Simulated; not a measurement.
# As₂O₃: the dielectric function

Arsenolite (As₂O₃), cubic, space group Fd3̄m (No. 227), with a = 11.073 Å. The program computed the response with r²SCAN, from independent transitions between the bands, on a mesh of 4 × 4 × 4 k-points with the bands interpolated in between, with Gaussian lines of 0.17 eV full width.

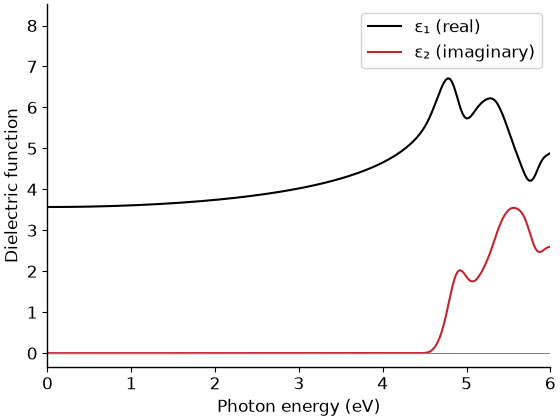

With the ions held still, the dielectric constant at zero frequency is 3.57; its root, 1.89, is the refractive index between the lattice vibrations and the gap. ε₂ is largest at 5.5 eV, where it reaches 3.55, with a further clear peak at 4.9 eV. Nowhere in the plot does ε₁ fall below zero. The smallest vertical gap is 4.65 eV; what little ε₂ shows below it comes from the line width.

No excitons are included, and in a crystal with so wide a gap they dominate the measured onset. Local fields are left out too. r²SCAN as a rule gives too small a gap, so direct absorption probably starts at a higher energy in the real crystal.

Cost of the run (SCF, optical response and bands, r2SCAN, As2O3, 20 atoms, k-mesh 3×3×3, cutoff 500 eV, dense mesh 4×4×4): 91 s of wall time on 8 threads of Arm Neoverse V2, shared host.
